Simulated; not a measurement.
# Geometry relaxation of BaAlSi (part 1 of 2)

System: BaAlSi (P-6m2, 3 atoms in the cell).
Method: DFT, PBEsol, PAW with the program's default frozen-core files, scalar-relativistic, no spin polarisation.

The structure derives from a Materials Project entry. It belongs to a series of runs on one base structure; here: shape and atoms relaxed at 1 of the volume. Figures and captions count atoms from 1; the log counts them from 0 in places.

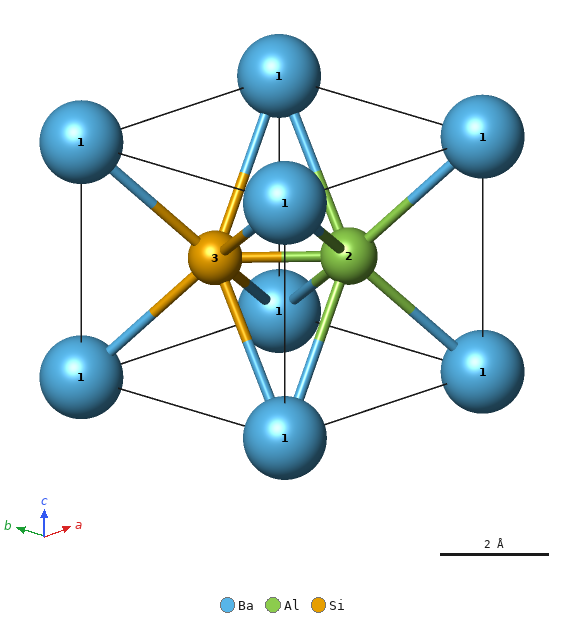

The starting structure (ball-and-stick view of the cell of the calculation, seen at an oblique angle; atoms are numbered from 1 in the order of the input). An atom can appear more than once, as a periodic image. Near neighbours in the periodic cell (some may lie outside the picture): Ba has 6 Al at 3.61 Å and 6 Si at 3.61 Å; Al has 6 Ba at 3.61 Å and 3 Si at 2.49 Å; Si has 3 Al at 2.49 Å and 6 Ba at 3.61 Å.

Input file:
```yaml
crystal:
  lattice:
    - [4.307614419, 0.0, 0.0]
    - [-2.1538072095, 3.7305035166, 0.0]
    - [0.0, 0.0, 5.22585497]
  atoms:
    - { symbol: Ba, position: [0.0, 0.0, 0.0] }
    - { symbol: Al, position: [0.6666666667, 0.3333333333, 0.5] }
    - { symbol: Si, position: [0.3333333333, 0.6666666667, 0.5] }
kpoints:
  mp_grid: { grid: [10, 10, 7] }
scf:
  occupations: { method: fermi_dirac, width: 0.05 }
hamiltonian:
  xc: pbesol
  pseudopotentials: { kind: paw }
output:
  forces: true
  stress: true
  write_density: true
  write_potential: true
  elf: true
  volumetric_format: npy
relax:
  f_tol: 0.01
  max_steps: 30
  cell: { stress_tol: 0.05, fix: [volume] }
```

Run on 1 thread of Intel Xeon @ 2.50GHz (Skylake/Cascade Lake), 32 GiB of memory available, shared host.

Launch command:
```bash
dft run input.yaml --threads 1 --pin off --max-ram 3072MiB --backend cpu --events-out ev --progress --plain --runs-dir out
```

Log:
```
Engine: dft, x86_64-unknown-linux-gnu
Pseudopotentials: kind: paw
Pseudopotential: Ba, paw, valence charge 10, recommended cutoff 420 eV (normal), Ba.paw
Pseudopotential: Al, paw, valence charge 3, recommended cutoff 420 eV (normal), Al.paw
Pseudopotential: Si, paw, valence charge 4, recommended cutoff 420 eV (normal), Si.paw
Functional definition: PBEsol
  exchange = pbesol_x
  correlation = pbesol_c
Crystal: 3 atoms, lattice volume = 83.977 Å³
Basis set: ecut = 420 eV, 1607 PW (Γ), exchange–correlation on 60×60×72 points (8 copies of the dense FFT grid, shifted against one another)
Bands: 13, of which v1, the nominal top of the filled ones, is band 9 counted from 1 (8 counted from 0)
Symmetry: 12 space group operations
Space group: P-6m2 (ITA 187), of the structure as read, at distance tolerance 4.4e-5 Å
k-points: 56 of 700 (time reversal used)
Non-local potential: Ba, projectors of the file, l = 0: 3, l = 1: 2, l = 2: 2, l = 3: 2
Non-local potential: Al, projectors of the file, l = 0: 2, l = 1: 2, l = 2: 1
Non-local potential: Si, projectors of the file, l = 0: 2, l = 1: 2, l = 2: 2
PAW form: soft (Blöchl's): semilocal exchange-correlation on the pseudo side does not see the compensation charge
PAW frozen core: Ba, regenerated for the run's functional, and the local potential with it (the file was generated under x = pbe(κ = 0.804, μ = 0.2195149727645171), c = pbe(β = 0.06672455060314922))
PAW frozen core: Al, regenerated for the run's functional, and the local potential with it (the file was generated under x = pbe(κ = 0.804, μ = 0.2195149727645171), c = pbe(β = 0.06672455060314922))
PAW frozen core: Si, regenerated for the run's functional, and the local potential with it (the file was generated under x = pbe(κ = 0.804, μ = 0.2195149727645171), c = pbe(β = 0.06672455060314922))
PAW one-centre angular grid: Ba, 194 points (default); XC on 64 Gauss nodes
PAW one-centre angular grid: Al, 110 points (default); XC on 64 Gauss nodes
PAW one-centre angular grid: Si, 110 points (default); XC on 64 Gauss nodes
Initial density: superposition of atomic densities (neutral atoms: chi_scale 0, normalization atom), corrected by the library's trained network
Initial wavefunctions: pseudopotential atomic-orbital guess
Functional: x = pbesol(κ = 0.804, μ = 0.12345679012345678), c = pbesol(β = 0.046)
SCF iter   1: F=—  HF=-7009.888177 eV  |F-HF|=—  |Δ(HF+E_count)|=         —  Δρ=4.19e-3  dr2=5.11e-2  ethr=1.77e-3  ⟨swp⟩=7.4  Hψ=5594  notcnv=0
preconditioner: auto → Kerker (q_TF=auto, 2.091 Å⁻¹)  [metal: Δε(μ)=0.020 eV  Ē_g=9.858 eV  σ=0.050 eV  W_gap=0.10  n_scr=20 (ndim 8)  ℏωp=15.7 eV  f_vac=0.000  D(μ)=1.70/eV (n_scr^D=8)]
SCF iter   2: F=—  HF=-7009.878459 eV  |F-HF|=—  |Δ(HF+E_count)|=   9.72e-3  Δρ=2.55e-3  dr2=2.07e-2  ethr=3.01e-4  ⟨swp⟩=1.8  Hψ=1274  notcnv=0
SCF iter   3: F=—  HF=-7009.873110 eV  |F-HF|=—  |Δ(HF+E_count)|=   5.35e-3  Δρ=5.74e-4  dr2=5.48e-4  ethr=1.22e-4  ⟨swp⟩=2.6  Hψ=1200  notcnv=0
SCF iter   4: F=—  HF=-7009.873032 eV  |F-HF|=—  |Δ(HF+E_count)|=   7.78e-5  Δρ=1.82e-4  dr2=1.21e-4  ethr=3.22e-6  ⟨swp⟩=2.0  Hψ=951  notcnv=0
SCF iter   5: F=—  HF=-7009.873004 eV  |F-HF|=—  |Δ(HF+E_count)|=   2.84e-5  Δρ=3.48e-5  dr2=1.81e-6  ethr=7.09e-7  ⟨swp⟩=2.3  Hψ=963  notcnv=0
SCF iter   6: F=—  HF=-7009.872993 eV  |F-HF|=—  |Δ(HF+E_count)|=   1.04e-5  Δρ=8.98e-6  dr2=1.31e-7  ethr=1.06e-8  ⟨swp⟩=2.6  Hψ=1157  notcnv=0
SCF iter   7: F=-7009.872993 eV  HF=-7009.872993 eV  |F-HF|=8.29e-10  |Δ(HF+E_count)|=   6.23e-9  Δρ=1.91e-6  dr2=4.81e-9  ethr=5.88e-10  ⟨swp⟩=7.4  Hψ=3887  notcnv=0
SCF 1 converged in 7 iterations: F = -7009.872993 eV  dr2 = 4.81e-9
  greatest PAW one-centre occupation: 0.955 electrons in one spin orbital (limit 2), on the Ba atom at site 0 (counted from 0), in its partial waves of l = 0
relax step   1: F+E_penalty+E_count = -7009.87299337 eV  Δ(F+E_penalty+E_count) = +0.000e0 eV  max|allowed force component| = 2.159e-17 eV/Å  Δτ_max = 0.0000 Å  P = -1.761 GPa  Ω = 83.977 Å³  fix = [volume]  reactions: volume -1.761 GPa  (7 SCF iters, dr2 threshold 1.00e-7 eV, accepted)
Basis set: ecut = 420 eV, 1643 PW (Γ), exchange–correlation on 60×60×72 points (8 copies of the dense FFT grid, shifted against one another)
Initial density: handed on by an earlier stage of this run
Initial wavefunctions: those handed on with the density
iter 1 solved again at ethr=2.74e-6 eV; its pass at ethr=3.10e-3 eV (dr2=4.66e-4 eV) is discarded
SCF iter   1: F=—  HF=-7009.876086 eV  |F-HF|=—  |Δ(HF+E_count)|=         —  Δρ=5.01e-4  dr2=5.12e-4  ethr=2.74e-6  ⟨swp⟩=2.1  Hψ=5784  notcnv=0
preconditioner: auto → Kerker (q_TF=auto, 2.091 Å⁻¹)  [metal: Δε(μ)=0.067 eV  Ē_g=9.855 eV  σ=0.050 eV  W_gap=0.30  n_scr=20 (ndim 8)  ℏωp=15.7 eV  f_vac=0.000  D(μ)=1.69/eV (n_scr^D=8)]
SCF iter   2: F=—  HF=-7009.875979 eV  |F-HF|=—  |Δ(HF+E_count)|=   1.06e-4  Δρ=2.89e-4  dr2=1.84e-4  ethr=2.74e-6  ⟨swp⟩=1.1  Hψ=734  notcnv=0
SCF iter   3: F=—  HF=-7009.875911 eV  |F-HF|=—  |Δ(HF+E_count)|=   6.84e-5  Δρ=4.24e-5  dr2=4.62e-6  ethr=1.08e-6  ⟨swp⟩=2.1  Hψ=937  notcnv=0
SCF iter   4: F=-7009.875909 eV  HF=-7009.875909 eV  |F-HF|=3.28e-8  |Δ(HF+E_count)|=   1.53e-6  Δρ=1.20e-5  dr2=1.25e-7  ethr=1.76e-9  ⟨swp⟩=8.0  Hψ=4975  notcnv=0
SCF 2 converged in 4 iterations: F = -7009.875909 eV  dr2 = 1.25e-7
relax step   2: F+E_penalty+E_count = -7009.87590934 eV  Δ(F+E_penalty+E_count) = -2.916e-3 eV  max|allowed force component| = 5.551e-17 eV/Å  Δτ_max = 0.0000 Å  P = -1.907 GPa  Ω = 83.977 Å³  energy of the carried Pulay correction = +7.202e-6 eV  fix = [volume]  reactions: volume -1.907 GPa  (4 SCF iters, dr2 threshold 3.00e-7 eV, accepted)
iter 1 solved again at ethr=2.62e-7 eV; its pass at ethr=3.10e-3 eV (dr2=4.45e-5 eV) is discarded
SCF iter   1: F=—  HF=-7009.876105 eV  |F-HF|=—  |Δ(HF+E_count)|=         —  Δρ=1.44e-4  dr2=4.60e-5  ethr=2.62e-7  ⟨swp⟩=2.0  Hψ=5607  notcnv=0
preconditioner: auto → Kerker (q_TF=auto, 2.091 Å⁻¹)  [metal: Δε(μ)=0.065 eV  Ē_g=9.853 eV  σ=0.050 eV  W_gap=0.29  n_scr=20 (ndim 8)  ℏωp=15.7 eV  f_vac=0.000  D(μ)=1.67/eV (n_scr^D=8)]
SCF iter   2: F=—  HF=-7009.876086 eV  |F-HF|=—  |Δ(HF+E_count)|=   1.88e-5  Δρ=8.37e-5  dr2=1.69e-5  ethr=2.62e-7  ⟨swp⟩=1.0  Hψ=732  notcnv=0
SCF iter   3: F=—  HF=-7009.876081 eV  |F-HF|=—  |Δ(HF+E_count)|=   5.36e-6  Δρ=1.34e-5  dr2=4.64e-7  ethr=9.93e-8  ⟨swp⟩=2.1  Hψ=940  notcnv=0
SCF iter   4: F=-7009.876081 eV  HF=-7009.876081 eV  |F-HF|=3.67e-9  |Δ(HF+E_count)|=   1.52e-7  Δρ=3.76e-6  dr2=1.27e-8  ethr=4.34e-10  ⟨swp⟩=8.8  Hψ=4607  notcnv=0
SCF 3 converged in 4 iterations: F = -7009.876081 eV  dr2 = 1.27e-8
relax step   3: F+E_penalty+E_count = -7009.87608055 eV  Δ(F+E_penalty+E_count) = -1.712e-4 eV  max|allowed force component| = 4.780e-17 eV/Å  Δτ_max = 0.0000 Å  P = -1.950 GPa  Ω = 83.977 Å³  energy of the carried Pulay correction = +9.384e-6 eV  fix = [volume]  reactions: volume -1.950 GPa  (4 SCF iters, dr2 threshold 7.39e-8 eV, accepted)
Initial wavefunctions: pseudopotential atomic-orbital guess (no wavefunctions were taken with the density)
iter 1 solved again at ethr=4.73e-7 eV; its pass at ethr=3.10e-3 eV (dr2=8.04e-5 eV) is discarded
SCF iter   1: F=—  HF=-7009.876092 eV  |F-HF|=—  |Δ(HF+E_count)|=         —  Δρ=7.22e-6  dr2=1.40e-8  ethr=4.73e-7  ⟨swp⟩=3.3  Hψ=7548  notcnv=0
eigensolver tolerance schedule: the retry pair's looser diagonalisation over-reported the residual by 5757.12 of it (diagonalisation noise at 7.22 of the residual, at the tolerance the schedule requests for it); recorded, not acted on — ethr = c·dr2/N_el stays at c = 1.0e-1
preconditioner: auto → Kerker (q_TF=auto, 2.091 Å⁻¹)  [metal: Δε(μ)=0.064 eV  Ē_g=9.853 eV  σ=0.050 eV  W_gap=0.29  n_scr=20 (ndim 8)  ℏωp=15.7 eV  f_vac=0.000  D(μ)=1.68/eV (n_scr^D=8)]
SCF iter   2: F=—  HF=-7009.876084 eV  |F-HF|=—  |Δ(HF+E_count)|=   8.64e-6  Δρ=3.98e-6  dr2=5.97e-9  ethr=8.21e-11  ⟨swp⟩=2.4  Hψ=1281  notcnv=0
SCF iter   3: F=—  HF=-7009.876084 eV  |F-HF|=—  |Δ(HF+E_count)|=   6.95e-9  Δρ=5.60e-7  dr2=2.83e-10  ethr=3.51e-11  ⟨swp⟩=2.6  Hψ=1077  notcnv=0
SCF iter   4: F=—  HF=-7009.876084 eV  |F-HF|=—  |Δ(HF+E_count)|=  6.46e-11  Δρ=2.63e-7  dr2=9.19e-11  ethr=1.66e-12  ⟨swp⟩=1.2  Hψ=771  notcnv=0
SCF iter   5: F=-7009.876084 eV  HF=-7009.876084 eV  |F-HF|=4.55e-12  |Δ(HF+E_count)|=    0.00e0  Δρ=4.03e-8  dr2=1.53e-12  ethr=1.00e-12  ⟨swp⟩=6.1  Hψ=3228  notcnv=0
SCF 4 converged in 5 iterations: F = -7009.876084 eV  dr2 = 1.53e-12
relax step   4: F+E_penalty+E_count = -7009.87608366 eV  Δ(F+E_penalty+E_count) = -3.102e-6 eV  max|allowed force component| = 4.934e-17 eV/Å  Δτ_max = 0.0000 Å  P = -1.950 GPa  Ω = 83.977 Å³  fix = [volume]  reactions: volume -1.950 GPa  stress off target by 4.39e-3 GPa on what of the cell is left free  SCF on the basis re-selected at this cell (its energy is not comparable with the rows above)  (5 SCF iters)
```

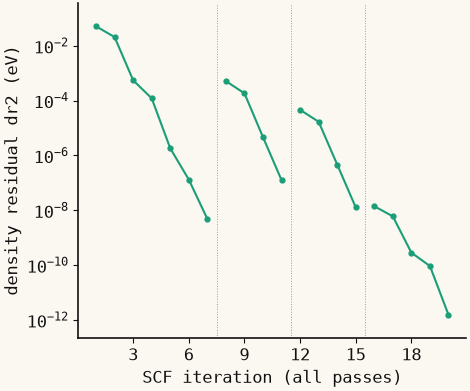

Convergence of the self-consistent field: density residual dr2 against the SCF iteration. The dotted lines part the SCF passes of the relaxation: geometry steps, rejected trials and re-solves on a re-selected basis. The passes take 7, 4, 4 and 5 iterations.

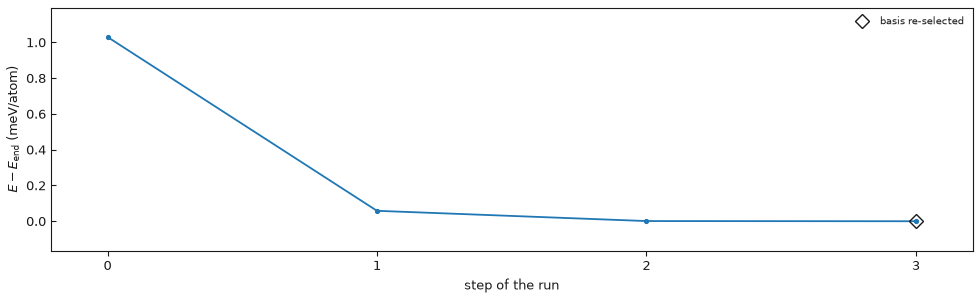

Progress of the relaxation, step by step (the first geometry is step 0 here and step 1 in the log).

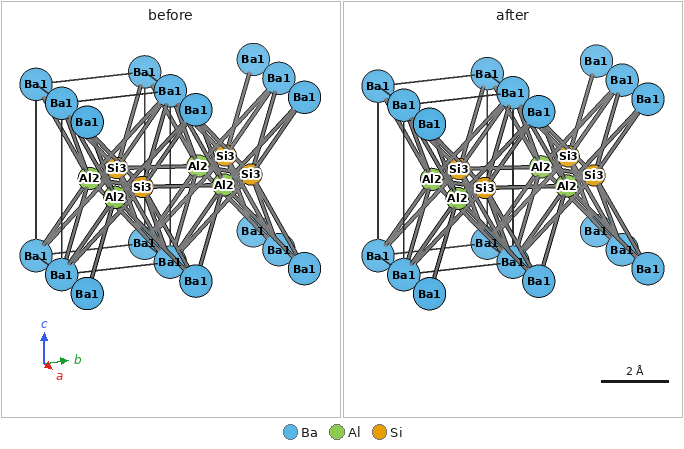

Before (left) and after (right) the relaxation, at one scale (ball-and-stick view of the cell of the calculation, repeated 2 × 2 × 1, seen slightly off an axis). The energy falls by 1.0 meV per atom in 2 geometry steps. All forces vanish by symmetry, so only the cell relaxes. The pressure goes from −1.76 to −1.95 GPa. The atoms keep their places relative to the cell (all moves are under 0.005 Å). The drawn cell changes at constant volume: a = b 4.308 → 4.331 Å (+0.5 %), c 5.226 → 5.171 Å (−1.1 %). Among the contacts that change: Al2–Si3 2.487 → 2.500 Å, Ba1–Al2 3.607 → 3.597 Å, Ba1–Si3 3.607 → 3.597 Å. The space group stays P-6m2 (No. 187). A last SCF at the same geometry on a re-selected plane-wave basis shifts the energy by next to nothing (0.0 meV per atom). (Atoms are counted from 1 in the order of the input.)

The run behind this (3 atoms in its input) took 52 s (wall time) on one thread of Intel Xeon Platinum 8259CL (Skylake/Cascade Lake). The machine was shared, so the time is rough. The program was a development build.
